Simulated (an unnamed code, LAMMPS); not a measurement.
**Amorphous Si0.6Ge0.4 (161 atoms): geometry optimisation**

Wanted: the relaxed structure of amorphous Si0.6Ge0.4 (161 atoms) and its electronic structure.

Main program and level: unnamed code; Kohn-Sham DFT, r2SCAN, PAW (set soft_1), plane waves.

## Step 1: Starting point

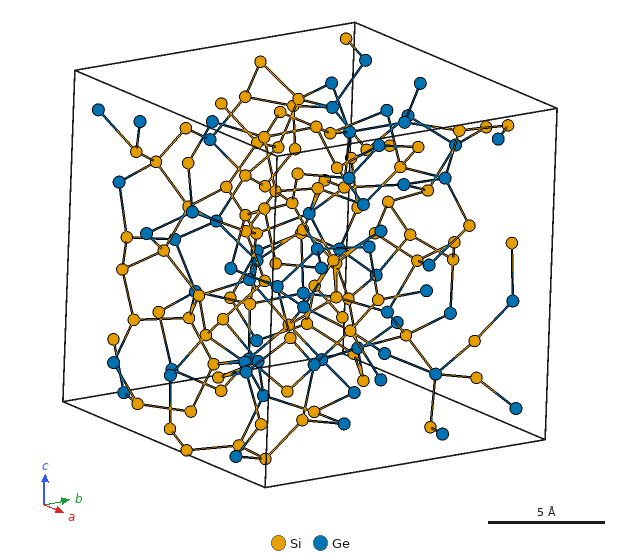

The cell as given, slightly off an axis (silicon orange, germanium blue). Some periodic images of atoms are drawn too.

The cell holds 161 atoms: 97 Si and 64 Ge. Cell: a = 15.017 Å, b = 15.017 Å, c = 15.017 Å, α = 90.0°, β = 90.0°, γ = 90.0°. 161 atoms (97 Si, 64 Ge) placed at random at 3.62 g/cm³, melted at 3500 K for 10 ps at fixed volume with the Tersoff potential (Tersoff, Phys. Rev. B 39, 5566 (1989)). Quenched from 3500 K to 700 K at 10 K/ps and fixed volume, held 5 ps.

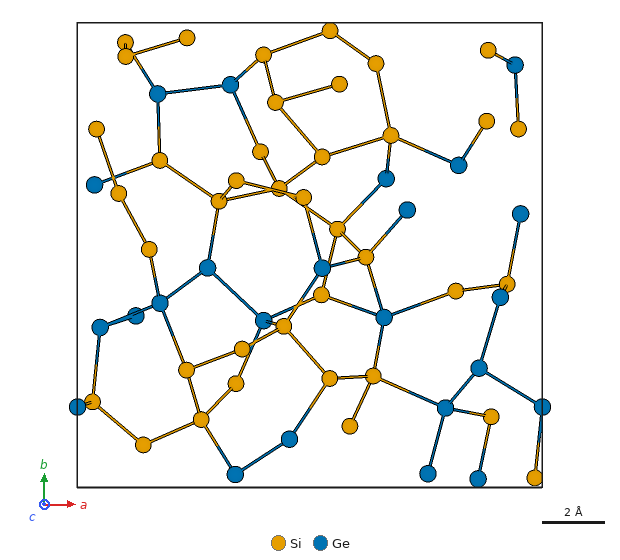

A slice 6 Å thick through the middle of the cell.

Before any run, some limits are plain. The quench rate of 10 K/ps is many orders above laboratory rates, so the cell is likely richer in defects and strain than a real sample. The network of bonds at the start is that of the classical potential that made the cell. The Brillouin zone is sampled at Γ only, in a cell whose shortest periodic width is 15 Å.

## Step 2: Making the structure

A classical potential supplies the starting structure, since it reaches far longer times than DFT.

This step: classical MD, Tersoff potential (Tersoff, Phys. Rev. B 39, 5566 (1989)) (LAMMPS 22 Jul 2025 - Update 4).

in.lmp

```
# melt-quench of Si97Ge64
units metal
atom_style atomic
boundary p p p
region box block 0 15.0171 0 15.0171 0 15.0171
create_box 2 box
mass 1 28.0850   # Si
mass 2 72.6300   # Ge
create_atoms 1 random 97 208157 NULL overlap 1.99 maxtry 2000
create_atoms 2 random 64 208164 NULL overlap 1.99 maxtry 2000
pair_style tersoff
pair_coeff * * SiCGe.tersoff Si(D) Ge
neigh_modify delay 0 every 1 check yes
thermo_style custom step time temp pe press density
thermo_modify norm yes
timestep 0.001
thermo 100
min_style cg
minimize 1e-4 1e-4 200 2000
reset_timestep 0
velocity all create 3500 208158 mom yes dist gaussian
fix lim all nve/limit 0.05
fix lan all langevin 3500 3500 0.1 208159 zero yes
thermo 500
run 1000 post no
unfix lim
unfix lan
thermo 1666
fix md all nvt temp 3500 3500 0.1
run 10000 post no
unfix md
thermo 28000
fix md all nvt temp 3500 700 0.1
run 280000 post no
unfix md
thermo 2500
fix md all nvt temp 700 700 0.1
run 5000 post no
unfix md
write_dump all custom glass.dump id type xs ys zs modify sort id
```

Run with:

```bash
> lmp -in in.lmp -log none -nocite
```

The log of the run:

```text
LAMMPS (22 Jul 2025 - Update 4)
Created orthogonal box = (0 0 0) to (15.0171 15.0171 15.0171)
Created 97 atoms
Created 64 atoms
   Step          Time           Temp          PotEng         Press         Density
         0   0              0             -1.8808736      196253.99      3.6150096
        47   0.047          0             -3.4772842      19782.833      3.6150096
47 steps with 161 atoms
Minimization stats:
  Stopping criterion = energy tolerance
  Energy initial, next-to-last, final =
     -1.88087363042707  -3.47717945886151  -3.47728422977545
  Force two-norm initial, final = 113.14298 5.7014207
  Iterations, force evaluations = 47 64
   Step          Time           Temp          PotEng         Press         Density
         0   0              3500          -3.4772842      42613.235      3.6150096
       500   0.5            3665.7034     -3.3278738      21108.076      3.6150096
      1000   1              3634.4662     -3.3405719      2717.1863      3.6150096
1000 steps with 161 atoms
   Step          Time           Temp          PotEng         Press         Density
      1000   1              3634.4662     -3.3405719      2717.1863      3.6150096
      1666   1.666          3780.6366     -3.3544552      17821.238      3.6150096
      3332   3.332          3376.9125     -3.323005      -14097.289      3.6150096
      4998   4.998          3212.8573     -3.326264       14538.363      3.6150096
      6664   6.664          3351.7106     -3.3177717     -2765.7236      3.6150096
      8330   8.33           3503.5394     -3.336016       7517.5035      3.6150096
      9996   9.996          3603.7307     -3.3280751     -6533.6935      3.6150096
[... 1 line left out ...]
10000 steps with 161 atoms
   Step          Time           Temp          PotEng         Press         Density
[... 12 lines left out ...]
280000 steps with 161 atoms
   Step          Time           Temp          PotEng         Press         Density
    291000   291            714.6546      -3.9617157      13787.999      3.6150096
    292500   292.5          771.15158     -3.9594228      7245.2809      3.6150096
    295000   295            686.01634     -3.955885       11569.502      3.6150096
    296000   296            751.30761     -3.9640739      10499.033      3.6150096
5000 steps with 161 atoms
```

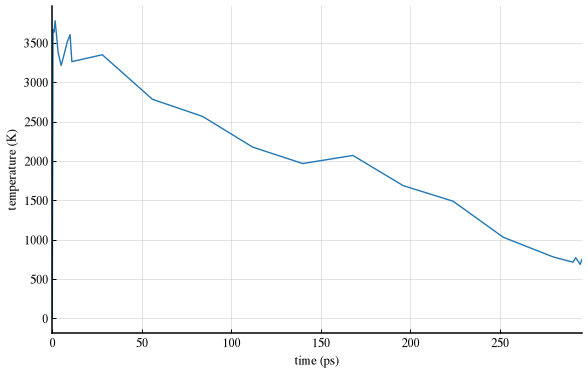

Temperature, plotted against time.

## Step 3: Single point at the start

The forces at the start show how far the geometry lies from a minimum of this functional.

input.yaml

```yaml
crystal:
  lattice:
    - [15.0171, 0.0, 0.0]
    - [0.0, 15.0171, 0.0]
    - [0.0, 0.0, 15.0171]
  atoms:
    - { symbol: Si, position: [0.17307, 0.73931, 0.17298] }
    - { symbol: Si, position: [0.08111, 0.91061, 0.98486] }
    - { symbol: Si, position: [0.30513, 0.61573, 0.50912] }
    - { symbol: Si, position: [0.35492, 0.29764, 0.69722] }
    - { symbol: Si, position: [0.60858, 0.77518, 0.24614] }
    - { symbol: Si, position: [0.25447, 0.61962, 0.88982] }
    - { symbol: Si, position: [0.11276, 0.32332, 0.80784] }
    - { symbol: Si, position: [0.14816, 0.13477, 0.26568] }
    - { symbol: Si, position: [0.1045, 0.92713, 0.62824] }
    - { symbol: Si, position: [0.15504, 0.51202, 0.64865] }
    - { symbol: Si, position: [0.56001, 0.5557, 0.38019] }
    - { symbol: Si, position: [0.56419, 0.86757, 0.65814] }
    - { symbol: Si, position: [0.20959, 0.50525, 0.27605] }
    - { symbol: Si, position: [0.17778, 0.70342, 0.45307] }
    - { symbol: Si, position: [0.54333, 0.2344, 0.6214] }
    - { symbol: Si, position: [0.89058, 0.15205, 0.40109] }
    - { symbol: Si, position: [0.71672, 0.0262, 0.25493] }
    - { symbol: Si, position: [0.6699, 0.38029, 0.9484] }
    - { symbol: Si, position: [0.2667, 0.14601, 0.50396] }
    - { symbol: Si, position: [0.5254, 0.41422, 0.30824] }
    - { symbol: Si, position: [0.04172, 0.77088, 0.66134] }
    - { symbol: Si, position: [0.40095, 0.93044, 0.47334] }
    - { symbol: Si, position: [0.58665, 0.13179, 0.38207] }
    - { symbol: Si, position: [0.1423, 0.09148, 0.42263] }
    - { symbol: Si, position: [0.43285, 0.75772, 0.06545] }
    - { symbol: Si, position: [0.42655, 0.82812, 0.59379] }
    - { symbol: Si, position: [0.34447, 0.41069, 0.81127] }
    - { symbol: Si, position: [0.52706, 0.71095, 0.54222] }
    - { symbol: Si, position: [0.72505, 0.8002, 0.15551] }
    - { symbol: Si, position: [0.33062, 0.29309, 0.1563] }
    - { symbol: Si, position: [0.79257, 0.59748, 0.82738] }
    - { symbol: Si, position: [0.24005, 0.26526, 0.27667] }
    [... 123 atom lines left out ...]
    - { symbol: Ge, position: [0.0008, 0.17301, 0.63777] }
    - { symbol: Ge, position: [0.66475, 0.66424, 0.34654] }
    - { symbol: Ge, position: [0.17328, 0.84656, 0.38306] }
    - { symbol: Ge, position: [0.40109, 0.35887, 0.42069] }
    - { symbol: Ge, position: [0.45664, 0.1038, 0.67572] }
    - { symbol: Ge, position: [0.31108, 0.01127, 0.92438] }
kpoints:
  mp_grid: { grid: [1, 1, 1] }
hamiltonian:
  xc: r2scan
  pseudopotentials: { kind: paw, paw: { folder: soft_1 } }
scf:
  occupations: { method: fermi_dirac, width: 0.025 }
output:
  forces: true
```

Run with:

```bash
> dft run input.yaml --threads 16 --pin off --max-ram 31232MiB --backend cpu --events-out ev --progress --plain --runs-dir out
```

The log of the run:

```text
Engine: dft, aarch64-unknown-linux-gnu
Pseudopotentials: kind: paw
Pseudopotential: Si, paw, valence charge 4, recommended cutoff 500 eV (meta_gga), soft_1/Si.paw
Pseudopotential: Ge, paw, valence charge 14, recommended cutoff 500 eV (meta_gga), soft_1/Ge.paw
[... 6 lines on functional and potentials left out ...]
Crystal: 161 atoms, lattice volume = 3386.556 Å³
Basis set: ecut = 500 eV, 86119 PW (Γ), exchange–correlation on 480×480×480 points (64 copies of the dense FFT grid, shifted against one another)
Bands: 803, of which v1, the nominal top of the filled ones, is band 642 counted from 1 (641 counted from 0)
Symmetry: 1 space group operations
Space group: P1 (ITA 1), of the structure as read, at distance tolerance 1.5e-4 Å
k-points: 1
[... 7 lines on functional and potentials left out ...]
Initial density: superposition of atomic densities (chi_scale 0.1, normalization cell, long waves kept (reshape's long-wave potential 0.21 eV rms))
Initial wavefunctions: pseudopotential atomic-orbital guess
Functional: x = r2scan, c = r2scan; τ floored in thin density (d = 2e-4 eV/Å³)
SCF iter   1: F=—  HF=-337321.278941 eV  |F-HF|=—  |Δ(HF+E_count)|=         —  Δρ=3.94e-2  dr2=8.26e1  dr2_τ=7.81e-1  ethr=3.10e-3  ⟨swp⟩=6.0  Hψ=3203  notcnv=0  defer=102
preconditioner: auto → Kerker (q_TF=auto, 2.321 Å⁻¹)  [metal: Δε(μ)=0.043 eV  Ē_g=8.241 eV  σ=0.025 eV  W_gap=0.41  n_scr=738 (ndim 8)  ℏωp=16.2 eV  f_vac=0.001  D(μ)=50.51/eV (n_scr^D=250)]
SCF iter   2: F=—  HF=-337320.691413 eV  |F-HF|=—  |Δ(HF+E_count)|=   5.88e-1  Δρ=2.57e-2  dr2=3.92e1  dr2_τ=4.54e-2  ethr=3.10e-3  ⟨swp⟩=2.0  Hψ=946  notcnv=0  defer=135
SCF iter   3: F=—  HF=-337319.315738 eV  |F-HF|=—  |Δ(HF+E_count)|=    1.38e0  Δρ=4.27e-3  dr2=1.74e0  dr2_τ=4.53e-3  ethr=3.05e-3  ⟨swp⟩=3.0  Hψ=848  notcnv=0  defer=135
SCF iter   4: F=—  HF=-337319.471921 eV  |F-HF|=—  |Δ(HF+E_count)|=   1.56e-1  Δρ=2.32e-3  dr2=5.80e-1  dr2_τ=1.93e-3  ethr=1.36e-4  ⟨swp⟩=5.0  Hψ=1353  notcnv=0  defer=76
automatic band count: iteration 4 solves 744 bands in place of 803: the levels show a gap, and the empty bands left out lie too high to hold charge; the band table lists the bands solved (type scf.n_extra_bands for more)
preconditioner: auto → Resta (q_TF=auto, 2.321 Å⁻¹)  ε∞=5.7  [insulator: Δε(μ)=0.056 eV  Ē_g=7.446 eV  σ=0.025 eV  W_gap=0.50  n_scr=738 (ndim 8)  ℏωp=16.2 eV  f_vac=0.005  D(μ)=53.08/eV (n_scr^D=256)  ε∞_Penn≈5.7]
SCF iter   5: F=—  HF=-337319.366238 eV  |F-HF|=—  |Δ(HF+E_count)|=   1.06e-1  Δρ=1.06e-3  dr2=2.77e-1  dr2_τ=7.16e-4  ethr=4.51e-5  ⟨swp⟩=3.0  Hψ=1535  notcnv=0  defer=81
SCF iter   6: F=—  HF=-337319.372274 eV  |F-HF|=—  |Δ(HF+E_count)|=   6.04e-3  Δρ=8.22e-4  dr2=4.07e-1  dr2_τ=5.43e-4  ethr=2.16e-5  ⟨swp⟩=5.0  Hψ=1845  notcnv=0  defer=138
automatic band count: iteration 6 solves 803 bands in place of 744: the levels no longer show a gap clear of their residuals, so the SCF keeps every band
SCF iter   7: F=—  HF=-337319.354350 eV  |F-HF|=—  |Δ(HF+E_count)|=   1.79e-2  Δρ=3.70e-4  dr2=3.96e-2  dr2_τ=4.80e-5  ethr=2.16e-5  ⟨swp⟩=1.0  Hψ=924  notcnv=0  defer=138
SCF iter   8: F=—  HF=-337319.353269 eV  |F-HF|=—  |Δ(HF+E_count)|=   1.08e-3  Δρ=1.62e-4  dr2=5.81e-3  dr2_τ=1.54e-5  ethr=3.09e-6  ⟨swp⟩=2.0  Hψ=772  notcnv=0  defer=138
SCF iter   9: F=—  HF=-337319.353442 eV  |F-HF|=—  |Δ(HF+E_count)|=   1.73e-4  Δρ=6.61e-5  dr2=8.78e-4  dr2_τ=3.26e-6  ethr=4.52e-7  ⟨swp⟩=2.0  Hψ=793  notcnv=0  defer=138
SCF iter  10: F=—  HF=-337319.353504 eV  |F-HF|=—  |Δ(HF+E_count)|=   6.23e-5  Δρ=3.43e-5  dr2=3.68e-4  dr2_τ=7.12e-7  ethr=6.84e-8  ⟨swp⟩=2.0  Hψ=1280  notcnv=0  defer=138
SCF iter  11: F=—  HF=-337319.353486 eV  |F-HF|=—  |Δ(HF+E_count)|=   1.84e-5  Δρ=1.85e-5  dr2=9.29e-5  dr2_τ=2.33e-7  ethr=2.87e-8  ⟨swp⟩=2.0  Hψ=782  notcnv=0  defer=138
SCF iter  12: F=—  HF=-337319.353555 eV  |F-HF|=—  |Δ(HF+E_count)|=   6.96e-5  Δρ=8.52e-6  dr2=1.30e-5  dr2_τ=4.40e-8  ethr=7.23e-9  ⟨swp⟩=2.0  Hψ=1266  notcnv=0  defer=138
SCF iter  13: F=—  HF=-337319.353556 eV  |F-HF|=—  |Δ(HF+E_count)|=   7.37e-7  Δρ=4.54e-6  dr2=4.21e-6  dr2_τ=1.21e-8  ethr=1.01e-9  ⟨swp⟩=2.0  Hψ=822  notcnv=0  defer=138
SCF iter  14: F=—  HF=-337319.353556 eV  |F-HF|=—  |Δ(HF+E_count)|=   8.26e-8  Δρ=2.26e-6  dr2=8.33e-7  dr2_τ=3.06e-9  ethr=3.28e-10  ⟨swp⟩=2.0  Hψ=1294  notcnv=0  defer=138
SCF iter  15: F=—  HF=-337319.353556 eV  |F-HF|=—  |Δ(HF+E_count)|=   6.46e-8  Δρ=1.28e-6  dr2=2.69e-7  dr2_τ=8.38e-10  ethr=6.49e-11  ⟨swp⟩=2.0  Hψ=801  notcnv=0  defer=138
SCF iter  16: F=-337319.353556 eV  HF=-337319.353556 eV  |F-HF|=6.27e-8  |Δ(HF+E_count)|=   2.78e-8  Δρ=7.03e-7  dr2=9.76e-8  dr2_τ=2.57e-10  ethr=7.79e-12  ⟨swp⟩=4.0  Hψ=2090  notcnv=0
SCF 1 converged in 16 iterations: F = -337319.353556 eV  dr2 = 9.76e-8
  greatest PAW one-centre occupation: 0.998 electrons in one spin orbital (limit 2), on the Ge atom at site 117 (counted from 0), in its partial waves of l = 2
SCF converged after 16 iterations
Free energy (F): -337319.353556 eV
Harris-Foulkes:  -337319.353556 eV  (|F-HF|=6.27e-8)
Internal energy: -337319.241733 eV  (E = F + TS)
E sigma→0 (E₀):  -337319.297645 eV
Entropy (-TS):   -0.111823 eV (-0.695 meV/atom)
Fermi energy:    7.217321 eV
--- Per-component energies (eV) ---
  E_band       = -10418.688336
  E_kinetic    = 9825.529366
  E_local      = -184397.550817  (includes V_loc(G=0)·N_el)
  E_nonlocal   = 16058.447196
  E_hartree    = 88184.113524
  E_xc         = -9310.752774
  E_vxc        = -9283.402617  (∫ρ·V_xc dr)
  E_paw        = -179888.897532  (= ΣΔE_a)
  E_vpaw       = -19414.531119  (= ΣTr[D̂ρ^β])
  E_aug_tail   = 0.001157  (compensation charges beyond the density's cutoff)
  E_vtau       = 424.609328  (kinetic-family band-sum trace: ∫τ·v_τ [+ j·A + Jᵃ·Aᵃ] dr)
  E_ewald      = -77713.229163
  E_core_change = -76.902691  (= ΣΔE_core)
  E_smearing   = -0.111823  (= −TS)
  E_closure    = 0.000000  (closes the sum)
  Σ components = -337319.353556   (vs F -337319.353556, Δ=0.00e0)
--- Forces (eV/Å), atoms counted from 1 ---
  atom   1  Si     0.78000547    -0.16459149    -0.00438875
  atom   2  Si     0.27742155     0.20234300     0.51608476
  atom   3  Si    -0.42633557     0.00104260     0.42619393
  atom   4  Si     0.24240426     0.26585957     0.52065034
  atom   5  Si    -0.46577701     0.81983407     0.37904125
  atom   6  Si     0.59054277     0.27117683     1.42438352
  atom   7  Si     0.66888609     0.81066004     2.15756874
  atom   8  Si    -0.29054203     0.92952397     0.70146594
  atom   9  Si    -0.83482640    -0.62856768    -0.00404638
  atom  10  Si     1.95947531    -0.19493484    -0.80097263
  atom  11  Si    -1.35796813    -0.62580517     1.63955034
  atom  12  Si     0.42503077     0.32719997    -0.89131021
  atom  13  Si    -0.01957580     0.13577927    -0.01613954
  atom  14  Si    -0.24147781    -1.01305118    -0.28271385
[...]
atom 160  Ge     0.79805511    -0.67340990     0.62025626
  atom 161  Ge    -0.43466674    -0.13297923     0.91797818
  max |Σ_I F_I| component: 3.03e-5 eV/Å
```

Wall time 71 s (16 threads of Arm Neoverse V2, shared host); peak memory 12 GiB; 18 min of CPU time.

Reading the cycles: dr2 is the Hartree energy of the density residual (eV), the measure of convergence; HF is the Harris–Foulkes estimate of the energy, which meets the free energy F at convergence.

The run gave:

```
free energy            : -337319.3536 eV
free energy per atom   : -2095.1513 eV/atom
SCF cycles             : 16
r.m.s. force component : 0.7249 eV/Å
longest force          : 3.004 eV/Å
Fermi energy           : 7.217 eV
```

The r.m.s. force component of 0.72 eV/Å sets the starting point.

Neighbours are counted within 2.83 Å (Si-Si), 2.93 Å (Si-Ge), 2.93 Å (Ge-Ge).

Length of the force by element and coordination:

| element | coordination | atoms | mean length of the force (eV/Å) | spread | least | most |
| --- | --- | --- | --- | --- | --- | --- |
| Ge | all | 64 | 1.04 | 0.481 | 0.128 | 2.63 |
| Ge | 4 | 53 | 1.08 | 0.491 | 0.140 | 2.63 |
| Ge | 5 | 11 | 0.826 | 0.363 | 0.128 | 1.30 |
| Si | all | 97 | 1.19 | 0.594 | 0.138 | 3.00 |
| Si | 4 | 82 | 1.23 | 0.613 | 0.170 | 3.00 |
| Si | 5 | 15 | 0.928 | 0.383 | 0.138 | 1.83 |

(Part 1 of 3 ends here.)

[Logs are printed without paths, hosts, clocks, repeated set-up lines and the standing remarks that a program may print on its own settings, such as how far it seeks lower states.]

[Hosts, paths, dates, database ids (printed as entryN), source tags and the programs' standing remarks are cut or masked in the printed files.]
